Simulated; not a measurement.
# H₂Cl (doublet): trial inputs and their diagnosis at distance H1–H2 along a hydrogen transfer = 1.245 Å

3 inputs are run for H₂Cl (doublet) as typed; the log has to tell whether the result can be used and what must change.

Method: the settings change from run to run; program: unnamed code, Gaussian basis.

6 further runs of the same task are left out: 1 for a mislabelled method, 3 that didn't finish, 2 set aside as unsound or not needed.

## (1) The geometry

The geometry derives from fragments relaxed apart (PBE0/def2-TZVP) and kept rigid, so it is no stationary point. A hydrogen atom is moved between rigid fragments.

3 atoms, charge 0, spin multiplicity 2.

Atoms are counted from 1 here; the program's logs count them from 0.

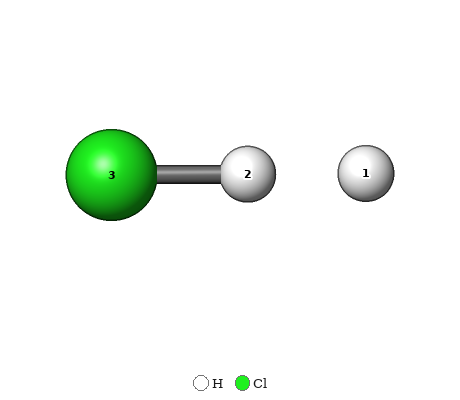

The geometry (hydrogen white, chlorine green); atoms are numbered from 1 in the order of the file.

Geometry (Å):

```xyz
3

H     0.0000    0.0000   -1.3077
H     0.0000    0.0000   -0.0627
Cl    0.0000    0.0000    1.3703
```

## (2) Try 1

File in.yaml:

```yaml
crystal:
  periodic: [false, false, false]
  atoms:
    - {symbol: H, position_ang: [0.000000, 0.000000, -1.307667]}
    - {symbol: H, position_ang: [0.000000, 0.000000, -0.062667]}
    - {symbol: Cl, position_ang: [0.000000, 0.000000, 1.370333]}
basis:
  gaussian: {orbitals: cc-pVDZ, point_charges: [{charge: -1.00, position_ang: [3.010, -0.573, -0.766]}]}
magnetization: {spin_polarized: false, initial_magnetization: 1}
correlation: {method: fic_nevpt4_sd, electrons: outside_noble_gas, active_space: {window: {electrons: 1, orbitals: 2}, states: [{multiplicity: 2, weights: [1, 0.5, 0.5, 0.5]}]}}
```

Launch:

```bash
> dft run in.yaml --threads 1 --pin off --events-out ev --progress --plain --max-ram 2393MiB
```

What it wrote:

```text
Functional definition: HF
  name "HF"
  cite "Fock, Z. Phys. 61, 126 (1930) doi:10.1007/BF01340294"
  parent pbe
  exchange = exact_x
  correlation = 0
480 factors; integrals over basis functions are off by at most 2.4e-7 eV
mean field evaluation 1: about -12531.8583 eV, gradient 1.2e1 eV
mean field evaluation 2: about -12531.8635 eV, gradient 1.2e1 eV
mean field evaluation 4: about -12532.8164 eV, gradient 1.8e0 eV
mean field evaluation 8: about -12532.8707 eV, gradient 7.6e-2 eV
mean field -12532.87074620 eV, -460.5745048380 hartree, gradient 3.0e-6 eV, S^2 0.750000; 0 other end points of the search recorded, 0 dependent functions left out
reference -12532.87074620 eV, -460.5745048380 hartree; 10, 9 occupied and 18, 19 virtual orbitals, 480 factors
Error: 4 states are sought, and the space of determinants holds 2 states of this symmetry and spin
```

It took 0.15 s on 1 thread of Intel Xeon 6975P-C, shared host.

**Diagnosis.** The run stopped with an error. It says: «4 states are sought, and the space of determinants holds 2 states of this symmetry and spin». Cure: ask for fewer states or enlarge the space.

## (3) Try 2

File in.yaml:

```yaml
crystal:
  periodic: [false, false, false]
  atoms:
    - {symbol: H, position_ang: [0.000000, 0.000000, -1.307667]}
    - {symbol: H, position_ang: [0.000000, 0.000000, -0.062667]}
    - {symbol: Cl, position_ang: [0.000000, 0.000000, 1.370333]}
basis:
  gaussian: {orbitals: 6-31G}
magnetization: {spin_polarized: false, initial_magnetization: 1}
correlation: {method: dmrg, electrons: valence}
```

The command is unchanged.

What it wrote:

```text
Error: YAML parse error: error: line 10 column 23: unknown variant `dmrg`, expected one of mp2, rpa, ccsd, ccsd_t, bccd, bccd_t, ccsdt, ccsdt_q, ccsdt_q_b, ccsdtq, fci, sc_nevpt2, fic_nevpt4_sd, fic_mrcisd_q, fic_mrcisd_q_relaxed
  --> <input>:10:23
   |
 8 |   gaussian: {orbitals: 6-31G}
 9 | magnetization: {spin_polarized: false, initial_magnetization: 1}
10 | correlation: {method: dmrg, electrons: valence}
   |                       ^ unknown variant `dmrg`, expected one of mp2, rpa, ccsd, ccsd_t, bccd, bccd_t, ccsdt, ccsdt_q, ccsdt_q_b, ccsdtq, fci, sc_nevpt2, fic_nevpt4_sd, fic_mrcisd_q, fic_mrcisd_q_relaxed
```

Run time: 0.03 s. Hardware: 1 thread of Intel Xeon 6975P-C, shared host.

Diagnosis: The run was refused. The method's name isn't one that the program knows. Fix: name one from the list in the message.

## (4) Try 3

File in.yaml:

```yaml
crystal:
  periodic: [false, false, false]
  atoms:
    - {symbol: H, position_ang: [0.000000, 0.000000, -0.692017]}
    - {symbol: H, position_ang: [0.000000, 0.000000, -0.033163]}
    - {symbol: Cl, position_ang: [0.000000, 0.000000, 0.725180]}
basis:
  gaussian: {orbitals: def2-mTZVP}
magnetization: {spin_polarized: true, initial_magnetization: 1}
correlation: {method: ccsdt_q, electrons: outside_noble_gas, diis_vectors: 12}
```

Launched as before.

What it wrote:

```text
Functional definition: HF
  name "HF"
  cite "Fock, Z. Phys. 61, 126 (1930) doi:10.1007/BF01340294"
  parent pbe
  exchange = exact_x
  correlation = 0
386 factors; integrals over basis functions are off by at most 1.9e-7 eV
mean field evaluation 1: about -12512.3941 eV, gradient 1.1e1 eV
mean field evaluation 2: about -12512.3996 eV, gradient 1.1e1 eV
mean field evaluation 4: about -12513.2004 eV, gradient 8.3e-1 eV
mean field evaluation 8: about -12513.2080 eV, gradient 1.1e-3 eV
mean field evaluation 16: about -12513.2080 eV, gradient 4.5e-6 eV
mean field -12513.20802548 eV, -459.8519131792 hartree, gradient 4.5e-6 eV, S^2 0.752916; 0 other end points of the search recorded, 0 dependent functions left out
5 core orbitals not correlated: weight in the atoms' cores, before any rotation towards them, 1.000 or more for the frozen orbitals, at most 0.000 for the correlated occupied ones
reference -12513.20802548 eV, -459.8519131792 hartree; 5, 4 occupied and 18, 19 virtual orbitals, 386 factors
second order -4.05060087 eV of doubles, -0.00000000 eV of singles
cycle   1  -4.38389356 eV  change   -3.3e-1 eV  update   3.7e-2
cycle   2  -4.52835384 eV  change   -1.4e-1 eV  update   1.2e-2
cycle   3  -4.53812257 eV  change   -9.8e-3 eV  update   3.7e-3
cycle   4  -4.53635705 eV  change    1.8e-3 eV  update   1.3e-3
cycle   5  -4.53632422 eV  change    3.3e-5 eV  update   4.4e-4
cycle   6  -4.53635388 eV  change   -3.0e-5 eV  update   1.4e-4
cycle   7  -4.53639096 eV  change   -3.7e-5 eV  update   3.7e-5
cycle   8  -4.53640088 eV  change   -9.9e-6 eV  update   1.1e-5
cycle   9  -4.53639552 eV  change    5.4e-6 eV  update   3.2e-6
cycle  10  -4.53639496 eV  change    5.6e-7 eV  update   1.1e-6
perturbative correction -0.00612868 eV, -0.0002252248 hartree
Total energy: -12517.75054911 eV, -460.0188478437 hartree
```

Wall time 2 s (1 thread of Intel Xeon 6975P-C, shared host).

**Diagnosis.** The run converged, which proves nothing about the input. The coordinates are scaled by the bohr-ångström factor. The shortest distance is 0.66 Å, against 1.24 Å in the geometry of step 1. Its energy belongs to another geometry. To mend it, restore the coordinates in ångström.

## (5) How the runs ended

```csv
try,level,ended,cause,time
1,"NEVPT4(SD)(1,2)/cc-pVDZ",stopped by an error,"4 states are sought, and the space of determinants holds 2 states of this symmetry and spin",0.15 s
2,'dmrg'/6-31G,refused,the method's name isn't one that the program knows,0.03 s
3,CCSDT(Q) on UHF/def2-mTZVP,converged,the coordinates are scaled by the bohr-ångström factor,2 s
```

1 stopped by an error, 1 refused, 1 converged. The input that converges on a wrong geometry or spin is the dangerous one: no error points at it, so geometry and ⟨S²⟩ have to be checked.
